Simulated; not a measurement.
Run report: EuGe3Ir, single-point calculation

- system: EuGe3Ir (I4mm, 5 atoms in the cell)
- method: DFT PBEsol, scalar-relativistic, plane waves, PAW, spin-polarised

The structure derives from a Materials Project entry. Figures and captions count atoms from 1; the log counts them from 0 in places.

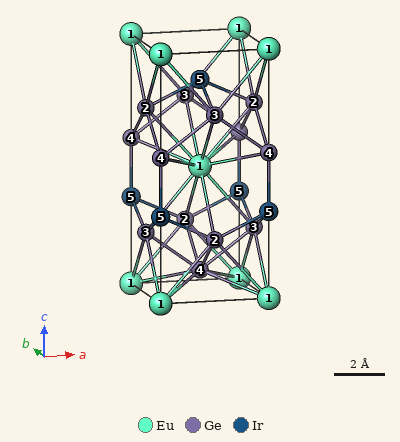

The input geometry (ball-and-stick view of the cell 2 times as large as that of the calculation, set on its symmetry axes, seen slightly off an axis; atoms are numbered from 1 in the order of the input). An atom can appear more than once, as a periodic image.

**The input**
```yaml
crystal:
  lattice:
    - [-2.24358345, 2.24358345, 5.08420895]
    - [2.24358345, -2.24358345, 5.08420895]
    - [2.24358345, 2.24358345, -5.08420895]
  atoms:
    - { symbol: Eu, position: [0.000351, 0.000351, 0.0], spin: 7.0 }
    - { symbol: Ge, position: [0.245076, 0.745076, 0.5] }
    - { symbol: Ge, position: [0.745076, 0.245076, 0.5] }
    - { symbol: Ge, position: [0.584381, 0.584381, 0.0] }
    - { symbol: Ir, position: [0.347716, 0.347716, 0.0] }
basis:
  ecutwfc: 420
kpoints:
  mp_grid: { grid: [6, 6, 6] }
hamiltonian:
  xc: pbesol
scf:
  occupations: { method: gaussian, width: 0.1 }
  lower_state_search: "off"
output:
  forces: true
  stress: true
  eigenvalues: true
  populations: true
  hubbard: { sites: [{ species: Eu, l: f }] }
magnetization:
  spin_polarized: true
```

Hardware: 8 threads of Arm Neoverse N1, 24 GiB of memory available, shared host.

Launch command:
```bash
dft run input.yaml --threads 8 --pin off --max-ram 14336MiB --backend cpu --events-out ev --progress --plain --runs-dir out
```

**Output**
```
Eu: projections on atomic orbitals take those of the free atom [Kr 4d10] 4f7 5s2 5p6 5d0 6s2, of charge +0.00 (hamiltonian.pseudopotentials.projection_atoms); the dataset's partial waves leave at most 1.0e-3 of an orbital's norm unspanned inside its sphere
Engine: dft, aarch64-unknown-linux-gnu
Pseudopotentials: kind: paw
Pseudopotential: Eu, paw, valence charge 17, recommended cutoff 420 eV (normal), Eu.paw
Pseudopotential: Ge, paw, valence charge 14, recommended cutoff 420 eV (normal), Ge.paw
Pseudopotential: Ir, paw, valence charge 17, recommended cutoff 420 eV (normal), Ir.paw
Functional definition: PBEsol
  exchange = pbesol_x
  correlation = pbesol_c
Crystal: 5 atoms, lattice volume = 102.369 Å³
Basis set: ecut = 420 eV, 1993 PW (Γ), exchange–correlation on 90×90×90 points (8 copies of the dense FFT grid, shifted against one another)
Bands: 50, of which v1, the nominal top of the filled ones, is band 38 counted from 1 (37 counted from 0)
Symmetry: 8 space group operations
Space group: I4mm (ITA 107), of the structure as read, at distance tolerance 4.7e-5 Å
Magnetic group: BNS 107.227 (UNI 887), of the structure as read, at distance tolerance 4.7e-5 Å
k-points: 30 of 216 (time reversal used)
Non-local potential: Eu, projectors of the file, l = 0: 3, l = 1: 2, l = 2: 2, l = 3: 3
Non-local potential: Ge, projectors of the file, l = 0: 2, l = 1: 2, l = 2: 3, l = 3: 1
Non-local potential: Ir, projectors of the file, l = 0: 3, l = 1: 2, l = 2: 2, l = 3: 1
PAW form: soft (Blöchl's): semilocal exchange-correlation on the pseudo side does not see the compensation charge
PAW frozen core: Eu, regenerated for the run's functional, and the local potential with it (the file was generated under x = pbe(κ = 0.804, μ = 0.2195149727645171), c = pbe(β = 0.06672455060314922))
PAW frozen core: Ge, regenerated for the run's functional, and the local potential with it (the file was generated under x = pbe(κ = 0.804, μ = 0.2195149727645171), c = pbe(β = 0.06672455060314922))
PAW frozen core: Ir, regenerated for the run's functional, and the local potential with it (the file was generated under x = pbe(κ = 0.804, μ = 0.2195149727645171), c = pbe(β = 0.06672455060314922))
PAW one-centre angular grid: Eu, 590 points (default); XC on 64 Gauss nodes
PAW one-centre angular grid: Ge, 590 points (default); XC on 64 Gauss nodes
PAW one-centre angular grid: Ir, 590 points (default); XC on 64 Gauss nodes
Initial density: superposition of atomic densities (chi_scale 0.1, normalization cell)
Starting moments: Σ|m| = 7 μB on 1 of 5 sites
Initial wavefunctions: pseudopotential atomic-orbital guess
Functional: x = pbesol(κ = 0.804, μ = 0.12345679012345678), c = pbesol(β = 0.046)
SCF iter   1: F=—  HF=-33225.509266 eV  |F-HF|=—  |Δ(HF+E_count)|=         —  Δρ=1.99e-1 (↑1.99e-1 ↓1.52e-1)  dr2=4.43e0  dr2_m=2.86e1  M=7.123 μB ∫|m|=7.372 μB  β_m=1.00  ethr=3.10e-3  ⟨swp⟩=6.1  Hψ=10048  notcnv=0  defer=1
preconditioner: auto → Kerker (q_TF=auto, 2.596 Å⁻¹)  [metal: Δε(μ)=0.061 eV  Ē_g=16.932 eV  σ=0.100 eV  W_gap=0.33  n_scr=32 (ndim 8)  ℏωp=29.8 eV  f_vac=0.000  D(μ)=1.69/eV (n_scr^D=10)]
spin=Collinear: Kerker preconditioning applied to the charge; magnetization (m = ρ↑ − ρ↓) channel mixes plain (no charge-response kernel on spin).
SCF iter   2: F=—  HF=-33218.110019 eV  |F-HF|=—  |Δ(HF+E_count)|=    7.40e0  Δρ=1.94e-2 (↑1.51e-2 ↓1.94e-2)  dr2=1.23e0  dr2_m=1.27e-1  M=6.737 μB ∫|m|=6.937 μB  β_m=0.30  ethr=3.10e-3  ⟨swp⟩=3.0  Hψ=7428  notcnv=0  defer=184
SCF iter   3: F=—  HF=-33222.764926 eV  |F-HF|=—  |Δ(HF+E_count)|=    4.65e0  Δρ=3.05e-2 (↑3.05e-2 ↓1.09e-2)  dr2=1.01e0  dr2_m=2.75e-1  M=6.924 μB ∫|m|=7.138 μB  β_m=1.00  ethr=1.62e-3  ⟨swp⟩=2.1  Hψ=4821  notcnv=0  defer=185
SCF iter   4: F=—  HF=-33224.841434 eV  |F-HF|=—  |Δ(HF+E_count)|=    2.08e0  Δρ=3.40e-2 (↑3.40e-2 ↓5.60e-3)  dr2=1.28e0  dr2_m=3.04e-1  M=6.427 μB ∫|m|=6.648 μB  β_m=0.30  ethr=1.33e-3  ⟨swp⟩=3.1  Hψ=6116  notcnv=0  defer=193
SCF iter   5: F=—  HF=-33226.100329 eV  |F-HF|=—  |Δ(HF+E_count)|=    1.26e0  Δρ=2.50e-2 (↑2.50e-2 ↓3.98e-3)  dr2=7.39e-1  dr2_m=1.31e-1  M=6.927 μB ∫|m|=7.120 μB  β_m=1.00  ethr=1.33e-3  ⟨swp⟩=2.9  Hψ=5536  notcnv=0  defer=182
SCF iter   6: F=—  HF=-33226.670290 eV  |F-HF|=—  |Δ(HF+E_count)|=   5.70e-1  Δρ=1.06e-2 (↑1.06e-2 ↓3.24e-3)  dr2=1.65e-1  dr2_m=1.87e-2  M=6.872 μB ∫|m|=7.025 μB  β_m=1.00  ethr=9.73e-4  ⟨swp⟩=2.7  Hψ=4571  notcnv=0  defer=187
SCF iter   7: F=—  HF=-33226.950643 eV  |F-HF|=—  |Δ(HF+E_count)|=   2.80e-1  Δρ=2.00e-2 (↑2.00e-2 ↓2.00e-3)  dr2=4.20e-1  dr2_m=1.04e-1  M=6.592 μB ∫|m|=6.755 μB  β_m=0.30  ethr=2.17e-4  ⟨swp⟩=2.7  Hψ=5869  notcnv=0  defer=198
SCF iter   8: F=—  HF=-33227.035334 eV  |F-HF|=—  |Δ(HF+E_count)|=   8.47e-2  Δρ=1.35e-3 (↑1.28e-3 ↓1.35e-3)  dr2=5.64e-3  dr2_m=4.18e-4  M=6.769 μB ∫|m|=6.907 μB  β_m=1.00  ethr=2.17e-4  ⟨swp⟩=2.3  Hψ=4472  notcnv=0  defer=197
SCF iter   9: F=—  HF=-33227.087708 eV  |F-HF|=—  |Δ(HF+E_count)|=   5.24e-2  Δρ=2.86e-3 (↑2.86e-3 ↓7.78e-4)  dr2=5.67e-3  dr2_m=3.00e-3  M=6.812 μB ∫|m|=6.949 μB  β_m=1.00  ethr=7.42e-6  ⟨swp⟩=2.0  Hψ=4938  notcnv=0  defer=196
SCF iter  10: F=—  HF=-33227.112515 eV  |F-HF|=—  |Δ(HF+E_count)|=   2.48e-2  Δρ=1.56e-3 (↑1.56e-3 ↓3.31e-4)  dr2=3.91e-3  dr2_m=4.33e-4  M=6.811 μB ∫|m|=6.948 μB  β_m=1.00  ethr=7.42e-6  ⟨swp⟩=2.0  Hψ=4631  notcnv=0  defer=196
SCF iter  11: F=—  HF=-33227.128069 eV  |F-HF|=—  |Δ(HF+E_count)|=   1.56e-2  Δρ=8.94e-4 (↑8.94e-4 ↓2.43e-4)  dr2=4.75e-4  dr2_m=2.86e-4  M=6.790 μB ∫|m|=6.926 μB  β_m=0.30  ethr=5.14e-6  ⟨swp⟩=2.2  Hψ=5159  notcnv=0  defer=196
Mixer restart at iter 11: flushing history
spin-set hold released at iteration 11 (site moments contracting): the magnetisation degrees of freedom join the quasi-Newton model from the next iteration; the mixer history was flushed
SCF iter  12: F=—  HF=-33227.135131 eV  |F-HF|=—  |Δ(HF+E_count)|=   7.06e-3  Δρ=9.63e-4 (↑9.63e-4 ↓2.61e-4)  dr2=1.57e-3  dr2_m=1.50e-4  M=6.806 μB ∫|m|=6.942 μB  β_m=0.65  ethr=6.25e-7  ⟨swp⟩=2.0  Hψ=4758  notcnv=0  defer=196
SCF iter  13: F=—  HF=-33227.142745 eV  |F-HF|=—  |Δ(HF+E_count)|=   7.61e-3  Δρ=5.17e-3 (↑5.17e-3 ↓4.39e-4)  dr2=2.75e-2  dr2_m=6.78e-3  M=6.750 μB ∫|m|=6.888 μB  β_m=0.36  ethr=6.25e-7  ⟨swp⟩=2.4  Hψ=5279  notcnv=0  defer=196  recentre
SCF iter  14: F=—  HF=-33227.141433 eV  |F-HF|=—  |Δ(HF+E_count)|=   1.31e-3  Δρ=5.80e-4 (↑5.80e-4 ↓1.55e-4)  dr2=2.02e-4  dr2_m=1.23e-4  M=6.792 μB ∫|m|=6.927 μB  β_m=0.67  ethr=6.25e-7  ⟨swp⟩=2.0  Hψ=5217  notcnv=0  defer=196
SCF iter  15: F=—  HF=-33227.142134 eV  |F-HF|=—  |Δ(HF+E_count)|=   7.01e-4  Δρ=3.01e-4 (↑3.01e-4 ↓3.76e-5)  dr2=8.67e-5  dr2_m=2.49e-5  M=6.793 μB ∫|m|=6.928 μB  β_m=0.84  ethr=2.66e-7  ⟨swp⟩=2.1  Hψ=4405  notcnv=0  defer=196
SCF iter  16: F=—  HF=-33227.142251 eV  |F-HF|=—  |Δ(HF+E_count)|=   1.17e-4  Δρ=5.64e-5 (↑5.64e-5 ↓5.54e-6)  dr2=3.70e-6  dr2_m=7.04e-7  M=6.795 μB ∫|m|=6.930 μB  β_m=0.68  ethr=1.14e-7  ⟨swp⟩=1.1  Hψ=2901  notcnv=0  defer=193
iter 17 met the thresholds in force, and the SCF goes on: an eigenvalue changes by 1.11 meV, over its tolerance of 0.50 meV (output.eigenvalues, Limitations)
SCF iter  17: F=-33227.142250 eV  HF=-33227.142250 eV  |F-HF|=4.62e-8  |Δ(HF+E_count)|=   3.02e-7  Δρ=3.41e-6 (↑3.41e-6 ↓2.57e-6)  dr2=5.71e-8  dr2_m=1.57e-9  M=6.795 μB ∫|m|=6.931 μB  β_m=0.73  ethr=1.32e-10  ⟨swp⟩=11.1  Hψ=15413  notcnv=0
iter 18 met the thresholds in force, and the SCF goes on: an eigenvalue changes by 0.77 meV, over its tolerance of 0.50 meV (output.eigenvalues, Limitations)
SCF iter  18: F=-33227.142250 eV  HF=-33227.142250 eV  |F-HF|=1.99e-8  |Δ(HF+E_count)|=  8.73e-10  Δρ=4.32e-6 (↑4.32e-6 ↓1.06e-6)  dr2=2.76e-8  dr2_m=3.91e-9  M=6.796 μB ∫|m|=6.931 μB  β_m=1.00  ethr=7.51e-11  ⟨swp⟩=2.2  Hψ=8346  notcnv=0
Mixer restart at iter 18: flushing history
SCF iter  19: F=-33227.142246 eV  HF=-33227.142251 eV  |F-HF|=4.52e-6  |Δ(HF+E_count)|=   2.64e-7  Δρ=5.64e-5 (↑5.64e-5 ↓6.31e-6)  dr2=4.24e-6  dr2_m=7.12e-7  M=6.795 μB ∫|m|=6.930 μB  β_m=1.00  ethr=3.63e-11  ⟨swp⟩=2.0  Hψ=4868  notcnv=0  κ⁻¹=1.0e0(r=1)
SCF iter  20: F=-33227.142250 eV  HF=-33227.142250 eV  |F-HF|=3.30e-8  |Δ(HF+E_count)|=   2.62e-7  Δρ=4.52e-6 (↑4.52e-6 ↓6.92e-7)  dr2=3.64e-8  dr2_m=4.51e-9  M=6.796 μB ∫|m|=6.931 μB  ethr=3.63e-11  ⟨swp⟩=2.5  Hψ=10625  notcnv=0
SCF 1 converged in 20 iterations: F = -33227.142250 eV  dr2 = 3.64e-8
  greatest PAW one-centre occupation: 1.000 electrons in one spin orbital (limit 2), on the Ir atom at site 4 (counted from 0), in its partial waves of l = 0
```

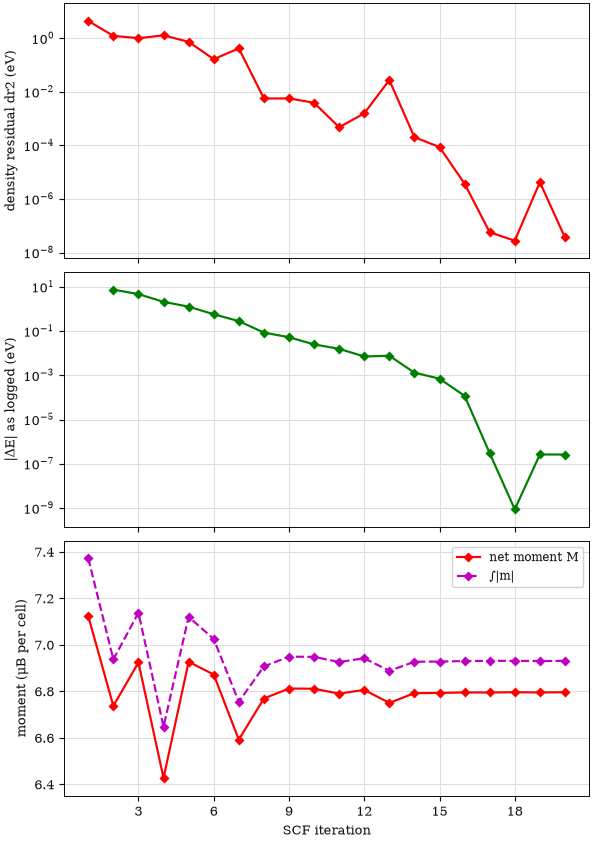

Convergence of the self-consistent field: density residual dr2, size of the energy change and magnetic moment against the SCF iteration. The residual falls unevenly and jumps up by a factor of two or more 4 times on the way down. The net moment goes from 7.1 to 6.8 μB per cell.

```
SCF converged after 20 iterations
an eigenvalue changed by more than its tolerance at an iteration that met the thresholds in force, so the SCF went on 2 times, its first undamped step at iteration 18: the last check found none over its tolerance
Magnetization: 6.7955 μB (41.3978 up, 34.6022 down)
Absolute magnetization: 6.9301 μB (∫|ρ↑−ρ↓|, with the PAW one-centre terms)
Spin contamination: 0.0955 ħ² per cell (⟨S²⟩ above its minimum at these occupations)
Per-site moments (μB) at R_I (Å): [(6.703738473813724, 1.3554515177605237), (-0.008079682272592542, 1.0207143944831272), (-0.008079682272592648, 1.0207143944831272), (-0.0025303967980364506, 0.9926848067001939), (-0.027212016078450793, 0.9926848067001939)]
Free energy (F): -33227.142250 eV
Harris-Foulkes:  -33227.142250 eV  (|F-HF|=3.30e-8)
Internal energy: -33227.130171 eV  (E = F + TS)
E sigma→0 (E₀):  -33227.136211 eV
Entropy (-TS):   -0.012079 eV (-2.416 meV/atom)
Fermi energy:    13.106766 eV
--- Per-component energies (eV) ---
  E_band       = -509.155864
  E_kinetic    = 1311.391589
  E_local      = -10056.364213  (includes V_loc(G=0)·N_el)
  E_nonlocal   = 1803.404197
  E_hartree    = 4260.333805
  E_xc         = -669.530578
  E_vxc        = -699.032954  (∫ρ·V_xc dr)
  E_paw        = -21307.890193  (= ΣΔE_a)
  E_vpaw       = -1389.219984  (= ΣTr[D̂ρ^β])
  E_aug_tail   = 0.001014  (compensation charges beyond the density's cutoff)
  E_ewald      = -8572.081718
  E_core_change = 3.605925  (= ΣΔE_core)
  E_smearing   = -0.012079  (= −TS)
  E_closure    = 0.000000  (closes the sum)
  Σ components = -33227.142250   (vs F -33227.142250, Δ=0.00e0)
--- Forces (eV/Å), atoms counted from 1 ---
  atom   1  Eu     0.00000000     0.00000000     0.15590032
  atom   2  Ge    -0.00000000     0.00000000    -0.05045954
  atom   3  Ge     0.00000000     0.00000000    -0.05045954
  atom   4  Ge     0.00000000     0.00000000    -0.05491877
  atom   5  Ir    -0.00000000     0.00000000    -0.00010544
  max |Σ_I F_I| component: 4.30e-5 eV/Å
--- Stress (GPa, compression-positive) ---
       -5.756806       0.000000      -0.000000
        0.000000      -5.756806       0.000000
       -0.000000       0.000000      -5.585610
  P = ⅓ Tr σ = -5.6997 GPa (-56.997 kbar)
--- Band table (eV; the first three rows and the last of 60) ---
  k-point 0 ↑: bands = ["-78.8040", "-35.7062", "-35.7062", "-35.6837", "-28.0832", "-11.4352", "-11.4176", "-11.3997", "-11.3995", "-11.3995", "-11.3221", "-11.3120", "-11.3110", "-11.2926", "-11.2926", "-11.2868", "-11.2467", "-11.2364", "-11.2229", "-11.2229", "-6.8584", "-6.7788", "-6.7788", "1.2659", "5.8346", "5.8692", "8.5354", "8.5354", "9.2117", "10.4823", "10.5897", "10.6788", "11.9600", "11.9600", "12.5882", "12.5882", "12.7948", "12.7948", "12.8271", "12.8575", "12.8722", "13.7806", "13.7806", "14.3338", "14.7664", "16.4387", "17.2658", "17.2658", "17.3500", "17.5596"]
  k-point 1 ↑: bands = ["-78.8039", "-35.7065", "-35.7065", "-35.6836", "-28.0824", "-11.4321", "-11.4060", "-11.4054", "-11.3991", "-11.3964", "-11.3341", "-11.3073", "-11.3062", "-11.3051", "-11.2928", "-11.2800", "-11.2497", "-11.2388", "-11.2245", "-11.2230", "-6.8539", "-6.7993", "-6.7950", "1.6832", "5.3448", "5.8116", "8.0596", "8.7183", "9.6473", "10.1566", "10.5682", "11.1046", "11.7160", "12.0086", "12.2305", "12.6117", "12.7870", "12.7889", "12.8517", "12.8565", "12.9108", "12.9465", "13.2830", "15.0863", "15.6920", "15.9491", "16.7459", "17.1942", "17.6567", "18.5730"]
  k-point 2 ↑: bands = ["-78.8039", "-35.7071", "-35.7071", "-35.6832", "-28.0807", "-11.4258", "-11.4162", "-11.3994", "-11.3926", "-11.3823", "-11.3586", "-11.3224", "-11.2952", "-11.2937", "-11.2926", "-11.2768", "-11.2530", "-11.2428", "-11.2287", "-11.2249", "-6.8470", "-6.8323", "-6.8273", "2.7965", "4.6297", "5.4107", "7.6606", "9.0108", "9.1967", "9.8019", "10.4193", "10.9955", "11.2393", "11.4853", "11.9574", "12.7511", "12.7949", "12.8118", "12.8278", "12.8303", "12.8483", "12.8689", "15.1271", "15.2320", "15.9390", "16.9095", "17.0157", "17.5549", "17.5952", "18.2747"]
  k-point 29 ↓: bands = ["-78.8190", "-35.7243", "-35.7243", "-35.7042", "-25.0814", "-11.4384", "-11.4188", "-11.4024", "-11.4024", "-11.4012", "-11.3235", "-11.3149", "-11.3100", "-11.2946", "-11.2946", "-11.2876", "-11.2480", "-11.2390", "-11.2234", "-11.2234", "-4.7061", "-4.5522", "-4.5522", "1.9821", "4.4868", "5.7154", "8.9081", "8.9788", "8.9788", "10.6345", "10.8798", "10.8798", "11.3641", "12.8695", "14.9013", "14.9013", "15.2434", "15.5117", "16.0037", "16.5233", "16.5233", "16.5257", "16.8434", "17.1493", "17.2190", "17.2190", "17.5292", "17.5638", "17.5638", "18.0549"]
--- Löwdin populations: 5 sites ---
  site symbol       q [e]    m [muB]
     0     Eu     16.9928     6.8636
     1     Ge     14.0479    -0.0145
     2     Ge     14.0479    -0.0145
     3     Ge     14.0679    -0.0106
     4     Ir     16.6378    -0.0334
  spilling = 0.002706 (of n_electrons = 76.000000)
--- Occupation matrices: 1 shell (Löwdin-built; ε = 2.00e-2, provisional) ---
  Eu0 f_4F: site group C4v (4mm)
  Eu0 f_4F up     Tr n = 6.7541  λ = 0.931 0.954 0.962 0.962 0.967 0.990 0.990  [z3 1.00 A1(1.00) | 4× z(x2-y2) 0.25 E(0.50) | 2× xz2 0.42 E(1.00)]
  Eu0 f_4F dn     Tr n = 0.0362  λ = 0.003 0.003 0.005 0.006 0.006 0.006 0.007  [7× z3 0.14 E(0.57)]
  Tr n, λ and their labels are of the run-group-symmetrised matrices; stabiliser: 8 of 16 elements of G0×{1,Θ} (closed), max defect 2.6e-15 at τ = 4.2e-3
```

**File populations.tsv**
```
# site	symbol	l	j	q_up	q_dn
# orbitals = lowdin
# n_electrons = 76.000000
# spilling = 0.002706
# projection_atom_Eu: [Kr 4d10] 4f7 5s2 5p6 5d0 6s2
0	Eu	0_5S	-	0.977548	0.981436
0	Eu	0_6S	-	0.205494	0.187029
0	Eu	1_5P	-	2.990655	2.986224
0	Eu	2_5D	-	1.000454	0.873747
0	Eu	3_4F	-	6.754054	0.036179
1	Ge	0_4S	-	0.722793	0.728759
1	Ge	1_4P	-	1.295132	1.303661
1	Ge	2_3D	-	4.998813	4.998769
2	Ge	0_4S	-	0.722793	0.728759
2	Ge	1_4P	-	1.295132	1.303661
2	Ge	2_3D	-	4.998813	4.998769
3	Ge	0_4S	-	0.708769	0.712813
3	Ge	1_4P	-	1.321244	1.327843
3	Ge	2_3D	-	4.998628	4.998561
4	Ir	0_5S	-	0.983910	0.983743
4	Ir	0_6S	-	0.304845	0.309313
4	Ir	1_5P	-	2.991698	2.991328
4	Ir	2_5D	-	4.021733	4.051237
```

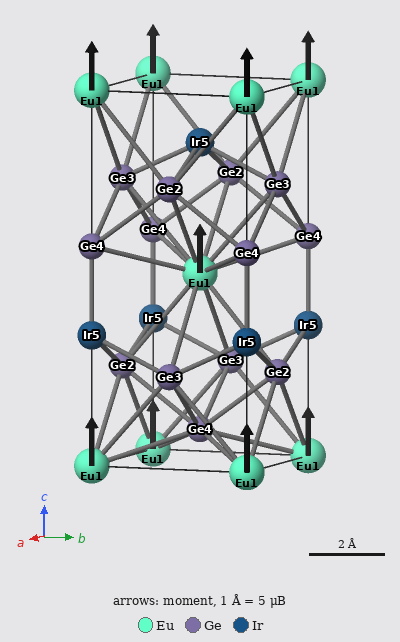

Magnetic moments of the sites as black arrows (ball-and-stick view of the cell 2 times as large as that of the calculation, set on its symmetry axes, seen slightly off an axis; atoms are numbered from 1 in the order of the input); small moments hardly show. The run is collinear, so the axis drawn is arbitrary. Site moments: Eu1 (6.70 μB). They are counted near the atoms and needn't add up to the moment of the cell.

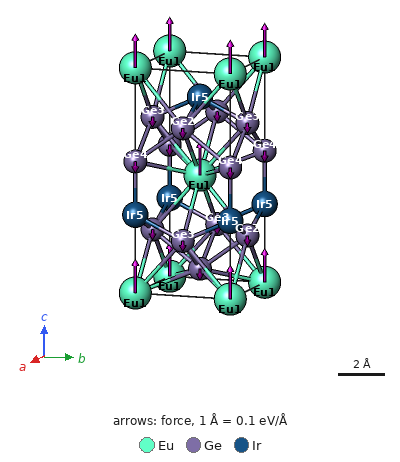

Forces on the atoms as pink arrows (ball-and-stick view of the cell 2 times as large as that of the calculation, set on its symmetry axes, seen slightly off an axis; atoms are numbered from 1 in the order of the input). The largest act on Eu1 (0.16 eV/Å); all 3 Ge atoms (0.05 eV/Å). The geometry is not a stationary point of this energy.

**Key numbers**

- outcome: converged
- space group (tolerance 0.01 Å): I4mm (107)
- electrons treated: 76
- free energy: −33227.1423 eV
- Fermi energy: 13.107 eV
- gap on the k-point mesh: none (metallic)
- net moment of the cell: 6.80 μB
- integrated absolute moment: 6.93 μB
- pressure: −5.70 GPa
- largest force (length of the vector): 0.156 eV/Å
- wall time: 18 s (CPU time 2.2 min)
- peak memory: 0.73 GiB

**Notes**

The electronic state found may not be the lowest one. Spin–orbit coupling is left out, which matters for Ir. The cell is under a tension of 5.7 GPa at this level, so it is not at its equilibrium volume.
